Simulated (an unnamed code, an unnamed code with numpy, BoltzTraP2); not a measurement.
# HfO2: |S| of electrons against n = N_ionised, fitted and tested on a withheld row

System: HfO2, 1 Hf and 2 O in the cell, space group Fm-3m. Cell as run: a = 3.617, b = 3.617, c = 3.617 Å, angles 60.0, 60.0, 60.0°, 3 atoms. From the study “What limits the mobility in HfO2”.

Method: DFT LDA, scalar-relativistic, plane waves, PAW (unnamed code). Settings shared by all rows: cutoff 420 eV. The relaxation-time mobilities include in-scattering, computed again from the inputs after a first pass without it. The continuum model cannot tell whether a carrier traps itself on a few atoms, as holes do in many halides and oxides. Two models stand side by side: the polaron model dresses the carrier and counts polar modes alone, while the relaxation-time model keeps the bare mass and adds acoustic and impurity scattering, so their mobilities need not agree. Hellwarth's formula also reads low where kT is well under the phonon energy, by about 3kT/2ħω. These are closed-form models on parabolic, isotropic bands, good for trends.

Parabolic valleys; elastic rates added, polar scattering with in-scattering (Rode's ladder).

Computed values, one withheld:

```csv
n = N_ionised (cm⁻³),|S| of electrons (μV/K)
1.000e15,?
1.000e16,914
1.000e17,715
1.000e18,518
1.000e19,322
1.000e20,136
```

Fit the rows given and predict the |S| of electrons at n = N_ionised = 1.000e15 cm⁻³.

**Law.** For a non-degenerate semiconductor the Seebeck coefficient moves by (k/e) ln 10 = 198 μV/K for each decade of carriers, a straight line in log10 n. Only rows with |S| over 200 μV/K (a picked bound, near the onset of degeneracy) and past any maximum of |S| are used. In symbols, S = c0 + c1 log10 n, with |S| of electrons in μV/K.

**Fit.** Least squares on 4 rows: the means are 17.5 for log10 n and 617.25 for the value; the sums about the means are Sxx = 5 and Sxy = -986.5. So c1 = Sxy/Sxx = -197.3 and c0 = 617.25 − c1 × 17.5 = 4070.

```csv
n = N_ionised (cm⁻³),log10 n,computed,fit,computed − fit
1.000e16,16,914,913.2,0.8
1.000e17,17,715,715.9,-0.9
1.000e18,18,518,518.6,-0.6
1.000e19,19,322,321.3,0.7
```

The slope is -197 μV/K a decade, 99 % of the non-degenerate 198.

**Prediction.** At n = N_ionised = 1.000e15 cm⁻³, log10 n = 15, so the law predicts 1110.5 μV/K. The computed value is 1112 μV/K, 1.5 above the prediction (0.1 % of it). The row lies beyond the fitted rows, so this is an extrapolation. The miss is 2 times the rms residual of the fit, 0.8.

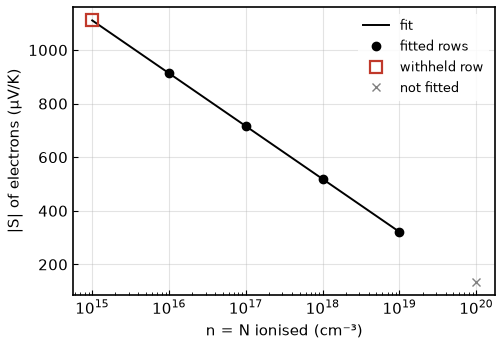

The rows, the fitted law and the withheld row.

Measured cost of this study's runs, whether or not they are used above (LDA, HfO2, 3 atoms), all on 2 threads of Arm Neoverse V2, shared host:

| program | run | k-mesh | cutoff | dense mesh | runs | wall time |
| --- | --- | --- | --- | --- | --- | --- |
| unnamed code | SCF | 6×6×6 | 420 eV | – | 2 | 0.62 to 3 s each |
| unnamed code | SCF | 8×8×8 | 420 eV | – | 1 | 0.96 s |
| unnamed code | SCF, dense-mesh levels and bands, from a saved state | 8×8×8 | 420 eV | 20×20×20 | 1 | 3.9 s |
| unnamed code | SCF and states at listed k-points, from a saved state | 8×8×8 | 420 eV | – | 3 | 1.1 to 3.7 s each |
| BoltzTraP2 | BoltzTraP2 interpolation and integration | – | – | 20×20×20 | 1 | 8.3 s |
| unnamed code | SCF and states at listed k-points | 6×6×6 | 420 eV | – | 4 | 0.83 to 1.2 s each |
| unnamed code | relaxation of atoms and states at listed k-points | 6×6×6 | 420 eV | – | 2 | 2.3 to 2.6 s each |
| unnamed code | DFPT phonons | 8×8×8 | 420 eV | – | 1 | 20 s |

[Launcher and loader lines and one remark on files are left out of these logs.]

[Logs are printed without paths, hosts, clocks, repeated set-up lines and the standing remarks that a program may print on its own settings, such as how far it seeks lower states.]

[Hosts, paths, dates, database ids (printed as entryN), source tags and the programs' standing remarks are cut or masked in the printed files.]
